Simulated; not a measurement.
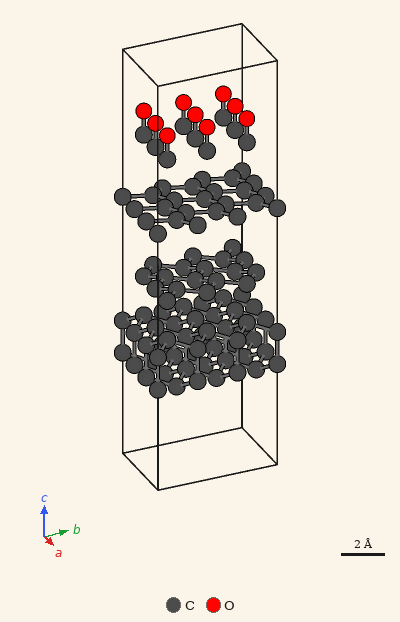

**Figure 1.** The structure as given in the input (ball-and-stick view of the 3 × 3 repeat of the cell, with the vacuum cut short, seen slightly off an axis). An atom can appear more than once, as a periodic image. Near neighbours in the periodic cell (some may lie outside the picture): C has 3 C at 1.45 to 1.54 Å; C has 4 C at 1.54 Å; C has 1 O at 1.13 Å; O has 1 C at 1.13 Å.

## Single-point calculation, with input and output: C9O

System: C9O (slab, 10 atoms in the cell).
Method: DFT, PBEsol, plane waves, PAW, no spin polarisation.

The structure derives from an entry of the Crystallography Open Database.

**The input**
```yaml
crystal:
  lattice:
    - [2.5129226041, 0.0, 0.0]
    - [-1.2564613021, 2.1762548129, 0.0]
    - [0.0, 0.0, 26.8183263218]
  atoms:
    - { symbol: C, position: [0.3333333333, 0.6666666667, 0.3169474447] }
    - { symbol: C, position: [0.0, 0.0, 0.3360742229] }
    - { symbol: C, position: [0.0, 0.0, 0.3934545574] }
    - { symbol: C, position: [0.6666666667, 0.3333333333, 0.4125813356] }
    - { symbol: C, position: [0.6666666667, 0.3333333333, 0.4820879338] }
    - { symbol: C, position: [0.3333333333, 0.6666666667, 0.4899404002] }
    - { symbol: C, position: [0.3333333333, 0.6666666667, 0.6143535142] }
    - { symbol: C, position: [0.0, 0.0, 0.6144523041] }
    - { symbol: C, position: [0.6666666667, 0.3333333333, 0.734870254] }
    - { symbol: O, position: [0.6666666667, 0.3333333333, 0.7771380729] }
basis:
  ecutwfc: 420
kpoints:
  mp_grid: { grid: [10, 10, 1] }
hamiltonian:
  xc: pbesol
scf:
  occupations: { method: gaussian, width: 0.05 }
output:
  forces: true
  eigenvalues: true
efield:
  axis: 3
  dipole_correction: true
  ramp_width: 0.04
```

Command:
```bash
dft run input.yaml --threads 2 --pin off --max-ram 5120MiB --backend cpu --events-out ev --progress --plain --runs-dir out
```

**The program's output**
```
Engine: dft, x86_64-unknown-linux-gnu
Pseudopotentials: kind: paw
Pseudopotential: C, paw, valence charge 4, recommended cutoff 420 eV (normal), C.paw
Pseudopotential: O, paw, valence charge 6, recommended cutoff 420 eV (normal), O.paw
Functional definition: PBEsol
  exchange = pbesol_x
  correlation = pbesol_c
Crystal: 10 atoms, lattice volume = 146.663 Å³
Basis set: ecut = 420 eV, 2867 PW (Γ), exchange–correlation on 36×36×360 points (8 copies of the dense FFT grid, shifted against one another)
Bands: 31, of which v1, the nominal top of the filled ones, is band 21 counted from 1 (20 counted from 0)
Symmetry: 6 space group operations
Space group: P3m1 (ITA 156), of the structure as read, at distance tolerance 5.3e-5 Å
k-points: 14 of 100 (time reversal used)
Non-local potential: C, projectors of the file, l = 0: 2, l = 1: 2, l = 2: 1
Non-local potential: O, projectors of the file, l = 0: 2, l = 1: 2, l = 2: 1
PAW form: soft (Blöchl's): semilocal exchange-correlation on the pseudo side does not see the compensation charge
PAW frozen core: C, regenerated for the run's functional, and the local potential with it (the file was generated under x = pbe(κ = 0.804, μ = 0.2195149727645171), c = pbe(β = 0.06672455060314922))
PAW frozen core: O, regenerated for the run's functional, and the local potential with it (the file was generated under x = pbe(κ = 0.804, μ = 0.2195149727645171), c = pbe(β = 0.06672455060314922))
PAW one-centre angular grid: C, 110 points (default); XC on 64 Gauss nodes
PAW one-centre angular grid: O, 110 points (default); XC on 64 Gauss nodes
Initial density: superposition of atomic densities (neutral atoms: chi_scale 0, normalization atom), corrected by the library's trained network
Initial wavefunctions: pseudopotential atomic-orbital guess
Functional: x = pbesol(κ = 0.804, μ = 0.12345679012345678), c = pbesol(β = 0.046)
SCF iter   1: F=—  HF=-2773.979043 eV  |F-HF|=—  |Δ(HF+E_count)|=         —  Δρ=2.32e-2  dr2=8.10e0  ethr=1.77e-3  p=-0.071 e·Å  D=-8.81e-2 V/Å  ΔV_dip=2.36 eV  dr2_dipole=1.10e0  V_vac-E_F(+/−)=8.98/6.62 eV  ⟨swp⟩=8.1  Hψ=2544  notcnv=0  defer=34
efield: sawtooth ramp at fractional position 0.0270 (placed from the atoms, in the widest stretch of the axis that holds none; the zero of the levels goes with the place), width 0.0400; the density the first Hamiltonian is built on has a dipole p = -0.071 e·Å; the dipole correction subtracts the counter field D = -8.81e-2 V/Å, which shifts the + side's vacuum level by +2.36 eV against the − side's; the planar-averaged density in the ramp window peaks in size at 9.7e-5 e/Å³
preconditioner: auto → LDOS  [insulator: Δε(μ)=0.178 eV  Ē_g=14.836 eV  σ=0.050 eV  W_gap=0.99  n_scr=18 (ndim 8)  ℏωp=19.9 eV  f_vac=0.432  D(μ)=0.11/eV (n_scr^D=2)  ε∞_Penn≈2.8  β→1.0]
SCF iter   2: F=—  HF=-2774.561686 eV  |F-HF|=—  |Δ(HF+E_count)|=   5.83e-1  Δρ=4.46e-2  dr2=2.91e1  ethr=1.77e-3  p=0.031 e·Å  D=3.79e-2 V/Å  ΔV_dip=-1.02 eV  dr2_dipole=6.71e0  V_vac-E_F(+/−)=4.62/5.64 eV  ⟨swp⟩=3.6  Hψ=991  notcnv=0  defer=65  recentre
SCF iter   3: F=—  HF=-2773.773368 eV  |F-HF|=—  |Δ(HF+E_count)|=   7.88e-1  Δρ=9.29e-3  dr2=9.12e-1  ethr=1.77e-3  p=-0.042 e·Å  D=-5.14e-2 V/Å  ΔV_dip=1.38 eV  dr2_dipole=7.27e-3  V_vac-E_F(+/−)=7.80/6.43 eV  ⟨swp⟩=3.4  Hψ=988  notcnv=0  defer=57
SCF iter   4: F=—  HF=-2773.730543 eV  |F-HF|=—  |Δ(HF+E_count)|=   4.28e-2  Δρ=6.19e-3  dr2=5.83e-1  ethr=1.77e-3  p=0.030 e·Å  D=3.71e-2 V/Å  ΔV_dip=-0.99 eV  dr2_dipole=5.22e-1  V_vac-E_F(+/−)=5.40/6.40 eV  ⟨swp⟩=2.4  Hψ=676  notcnv=0  defer=59
SCF iter   5: F=—  HF=-2773.717548 eV  |F-HF|=—  |Δ(HF+E_count)|=   1.30e-2  Δρ=3.55e-3  dr2=1.95e-1  ethr=1.39e-3  p=-0.002 e·Å  D=-1.91e-3 V/Å  ΔV_dip=0.05 eV  dr2_dipole=1.44e-1  V_vac-E_F(+/−)=6.37/6.32 eV  ⟨swp⟩=2.6  Hψ=621  notcnv=0  defer=53
SCF iter   6: F=—  HF=-2773.712907 eV  |F-HF|=—  |Δ(HF+E_count)|=   4.64e-3  Δρ=5.21e-3  dr2=5.71e-1  ethr=4.64e-4  p=0.024 e·Å  D=2.92e-2 V/Å  ΔV_dip=-0.78 eV  dr2_dipole=4.04e-1  V_vac-E_F(+/−)=5.54/6.32 eV  ⟨swp⟩=2.6  Hψ=587  notcnv=0  defer=51  recentre
SCF iter   7: F=—  HF=-2773.705942 eV  |F-HF|=—  |Δ(HF+E_count)|=   6.96e-3  Δρ=1.13e-3  dr2=2.95e-2  ethr=4.64e-4  p=0.012 e·Å  D=1.53e-2 V/Å  ΔV_dip=-0.41 eV  dr2_dipole=2.08e-2  V_vac-E_F(+/−)=5.86/6.27 eV  ⟨swp⟩=1.8  Hψ=483  notcnv=0  defer=49
SCF iter   8: F=—  HF=-2773.794851 eV  |F-HF|=—  |Δ(HF+E_count)|=   8.89e-2  Δρ=1.31e-2  dr2=7.28e0  ethr=7.03e-5  p=0.040 e·Å  D=4.95e-2 V/Å  ΔV_dip=-1.33 eV  dr2_dipole=5.88e0  V_vac-E_F(+/−)=5.12/6.44 eV  ⟨swp⟩=3.0  Hψ=721  notcnv=0  defer=52  recentre
SCF iter   9: F=—  HF=-2773.703828 eV  |F-HF|=—  |Δ(HF+E_count)|=   9.10e-2  Δρ=9.66e-4  dr2=2.43e-2  ethr=7.03e-5  p=0.018 e·Å  D=2.24e-2 V/Å  ΔV_dip=-0.60 eV  dr2_dipole=2.14e-2  V_vac-E_F(+/−)=5.66/6.26 eV  ⟨swp⟩=2.9  Hψ=714  notcnv=0  defer=47
SCF iter  10: F=—  HF=-2773.704303 eV  |F-HF|=—  |Δ(HF+E_count)|=   4.75e-4  Δρ=8.28e-4  dr2=2.53e-2  ethr=5.80e-5  p=0.015 e·Å  D=1.80e-2 V/Å  ΔV_dip=-0.48 eV  dr2_dipole=2.14e-2  V_vac-E_F(+/−)=5.75/6.24 eV  ⟨swp⟩=1.4  Hψ=439  notcnv=0  defer=47
SCF iter  11: F=—  HF=-2773.704604 eV  |F-HF|=—  |Δ(HF+E_count)|=   3.01e-4  Δρ=8.38e-4  dr2=2.70e-2  ethr=5.80e-5  p=0.014 e·Å  D=1.70e-2 V/Å  ΔV_dip=-0.45 eV  dr2_dipole=2.29e-2  V_vac-E_F(+/−)=5.77/6.23 eV  ⟨swp⟩=1.1  Hψ=382  notcnv=0  defer=47
SCF iter  12: F=—  HF=-2773.704095 eV  |F-HF|=—  |Δ(HF+E_count)|=   5.09e-4  Δρ=6.73e-4  dr2=1.88e-2  ethr=5.80e-5  p=0.015 e·Å  D=1.80e-2 V/Å  ΔV_dip=-0.48 eV  dr2_dipole=1.55e-2  V_vac-E_F(+/−)=5.74/6.22 eV  ⟨swp⟩=1.4  Hψ=388  notcnv=0  defer=47
SCF iter  13: F=—  HF=-2773.703658 eV  |F-HF|=—  |Δ(HF+E_count)|=   4.37e-4  Δρ=2.94e-4  dr2=3.61e-3  ethr=4.49e-5  p=0.016 e·Å  D=1.93e-2 V/Å  ΔV_dip=-0.52 eV  dr2_dipole=2.54e-3  V_vac-E_F(+/−)=5.70/6.22 eV  ⟨swp⟩=1.0  Hψ=381  notcnv=0  defer=47
SCF iter  14: F=—  HF=-2773.703578 eV  |F-HF|=—  |Δ(HF+E_count)|=   8.00e-5  Δρ=1.11e-4  dr2=1.86e-4  ethr=8.59e-6  p=0.016 e·Å  D=1.99e-2 V/Å  ΔV_dip=-0.53 eV  dr2_dipole=7.58e-6  V_vac-E_F(+/−)=5.69/6.22 eV  ⟨swp⟩=1.4  Hψ=413  notcnv=0  defer=47
SCF iter  15: F=—  HF=-2773.703561 eV  |F-HF|=—  |Δ(HF+E_count)|=   1.70e-5  Δρ=4.84e-5  dr2=6.98e-5  ethr=4.43e-7  p=0.016 e·Å  D=1.99e-2 V/Å  ΔV_dip=-0.53 eV  dr2_dipole=6.53e-5  V_vac-E_F(+/−)=5.69/6.22 eV  ⟨swp⟩=1.5  Hψ=534  notcnv=0  defer=47
SCF iter  16: F=—  HF=-2773.703562 eV  |F-HF|=—  |Δ(HF+E_count)|=   7.92e-7  Δρ=3.10e-5  dr2=3.90e-5  ethr=1.66e-7  p=0.016 e·Å  D=1.98e-2 V/Å  ΔV_dip=-0.53 eV  dr2_dipole=3.23e-5  V_vac-E_F(+/−)=5.69/6.22 eV  ⟨swp⟩=1.1  Hψ=400  notcnv=0  defer=47
SCF iter  17: F=—  HF=-2773.703561 eV  |F-HF|=—  |Δ(HF+E_count)|=   4.47e-7  Δρ=8.92e-6  dr2=3.44e-6  ethr=9.28e-8  p=0.016 e·Å  D=1.98e-2 V/Å  ΔV_dip=-0.53 eV  dr2_dipole=2.62e-6  V_vac-E_F(+/−)=5.69/6.22 eV  ⟨swp⟩=1.1  Hψ=403  notcnv=0  defer=47
SCF iter  18: F=-2773.703561 eV  HF=-2773.703561 eV  |F-HF|=8.82e-8  |Δ(HF+E_count)|=   3.82e-8  Δρ=3.40e-6  dr2=8.21e-8  ethr=2.38e-10  p=0.016 e·Å  D=1.98e-2 V/Å  ΔV_dip=-0.53 eV  dr2_dipole=4.25e-8  V_vac-E_F(+/−)=5.69/6.22 eV  ⟨swp⟩=17.3  Hψ=2699  notcnv=0
SCF 1 converged in 18 iterations: F = -2773.703561 eV  dr2 = 8.21e-8
  greatest PAW one-centre occupation: 0.897 electrons in one spin orbital (limit 2), on the O atom at site 9 (counted from 0), in its partial waves of l = 0
```

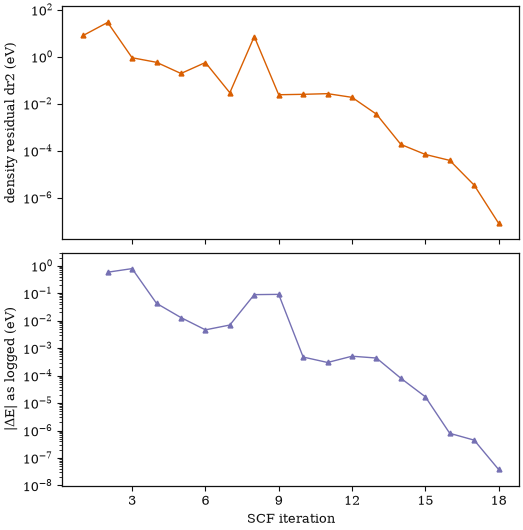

**Figure 2.** Convergence of the self-consistent field: density residual dr2 and size of the energy change against the SCF iteration. The residual falls unevenly and jumps up by a factor of two or more 3 times on the way down.

```
SCF converged after 18 iterations
Free energy (F): -2773.703561 eV
Harris-Foulkes:  -2773.703561 eV  (|F-HF|=8.82e-8)
Internal energy: -2773.699577 eV  (E = F + TS)
E sigma→0 (E₀):  -2773.701569 eV
Entropy (-TS):   -0.003984 eV (-0.398 meV/atom)
Fermi energy:    1.600002 eV
Dipole field:    D = 0.019449 V/Å  (p = 0.015764 e·Å, saw-weighted, corrected)
Work function:   Φ+ = 5.6918 eV   Φ− = 6.2133 eV
Levels:          The Fermi level and band energies are counted from a zero that moves with the ramp; work functions are not
--- Per-component energies (eV) ---
  E_band       = -314.991589
  E_kinetic    = 974.925979
  E_local      = -28268.383737  (includes V_loc(G=0)·N_el)
  E_nonlocal   = 293.848523
  E_hartree    = 13699.760313
  E_xc         = -496.911942
  E_vxc        = -620.327517  (∫ρ·V_xc dr)
  E_paw        = -1009.033025  (= ΣΔE_a)
  E_vpaw       = -94.943109  (= ΣTr[D̂ρ^β])
  E_aug_tail   = 0.002531  (compensation charges beyond the density's cutoff)
  E_efield     = 0.000153  (sawtooth field / dipole correction)
  E_vefield    = 0.383112  (∫n·V_field dr)
  E_ewald      = 12031.866435
  E_core_change = 0.225192  (= ΣΔE_core)
  E_smearing   = -0.003984  (= −TS)
  E_closure    = -0.000000  (closes the sum)
  Σ components = -2773.703561   (vs F -2773.703561, Δ=0.00e0)
--- Forces (eV/Å), atoms counted from 1 ---
  atom   1  C      0.00000000     0.00000000     3.54345336
  atom   2  C      0.00000000    -0.00000000    -5.45169215
  atom   3  C     -0.00000000     0.00000000     4.27693921
  atom   4  C      0.00000000    -0.00000000    -2.35856540
  atom   5  C      0.00000000     0.00000000     0.03005156
  atom   6  C      0.00000000    -0.00000000    -0.03230359
  atom   7  C      0.00000000     0.00000000     0.01160192
  atom   8  C     -0.00000000    -0.00000000    -0.01225226
  atom   9  C      0.00000000     0.00000000     0.02610780
  atom  10  O      0.00000000    -0.00000000    -0.03323082
  max |Σ_I F_I| component: 1.10e-4 eV/Å
--- Band table (eV; the first three rows and the last of 14) ---
  k-point 0: bands = ["-23.4183", "-19.5749", "-18.0425", "-16.9815", "-15.6120", "-9.4874", "-8.8458", "-5.8862", "-5.3329", "-4.4531", "-2.6502", "-2.6502", "-1.6645", "-1.6645", "-0.9817", "-0.9817", "-0.8442", "-0.8442", "-0.0624", "0.8994", "0.8994", "3.5769", "7.0834", "7.5052", "7.6586", "8.0103", "8.0103", "8.3675", "8.3675", "8.4226", "9.0566"]
  k-point 1: bands = ["-23.3073", "-19.3291", "-17.8065", "-16.7533", "-15.3840", "-9.2594", "-8.6816", "-5.6748", "-5.2268", "-4.4415", "-2.8226", "-2.7549", "-2.6990", "-2.1505", "-1.9502", "-1.8794", "-1.4312", "-1.3077", "-0.3210", "0.3779", "0.5037", "3.4914", "7.3755", "7.6330", "7.7065", "7.9007", "8.2066", "8.2082", "8.5797", "8.7620", "9.0135"]
  k-point 2: bands = ["-23.0035", "-18.5958", "-17.1030", "-16.0723", "-14.7047", "-8.6126", "-8.2246", "-5.6227", "-5.1540", "-4.9849", "-4.2855", "-4.0366", "-4.0004", "-3.1681", "-3.0217", "-2.8370", "-2.4160", "-2.3992", "-2.2889", "-0.3946", "0.7651", "3.0035", "6.1508", "7.3831", "7.8141", "8.3365", "8.5633", "8.6501", "9.1130", "9.4464", "9.7508"]
  k-point 13: bands = ["-21.9408", "-13.4105", "-12.4074", "-11.2385", "-11.1055", "-10.5478", "-10.1685", "-9.6065", "-9.2779", "-8.3684", "-7.7954", "-7.0961", "-6.8121", "-6.5402", "-6.3448", "-5.8364", "-4.3928", "-2.7734", "-0.8183", "0.7946", "1.2886", "1.7857", "2.8503", "2.9769", "3.9164", "5.9234", "9.5397", "10.3237", "10.8988", "12.6228", "12.6723"]
```

**Results in brief**

```tsv
quantity	value
outcome	converged
electrons treated	42
free energy	−2773.7036 eV
Fermi energy	1.600 eV
gap on the k-point mesh	0.02 eV
largest force (length of the vector)	5.452 eV/Å
hardware	2 threads of Intel Xeon @ 2.50GHz (Skylake/Cascade Lake), 16 GiB of memory available, shared host
wall time	4.6 s (CPU time 8.7 s)
peak memory	0.41 GiB
```

**Remarks**

Settings chosen away from the usual ones: kpoints.mp_grid.grid set to [10, 10, 1] (from [12, 12, 1]). These settings are looser than, or depart from, a standard set-up, so the numbers are not reference values for this system.
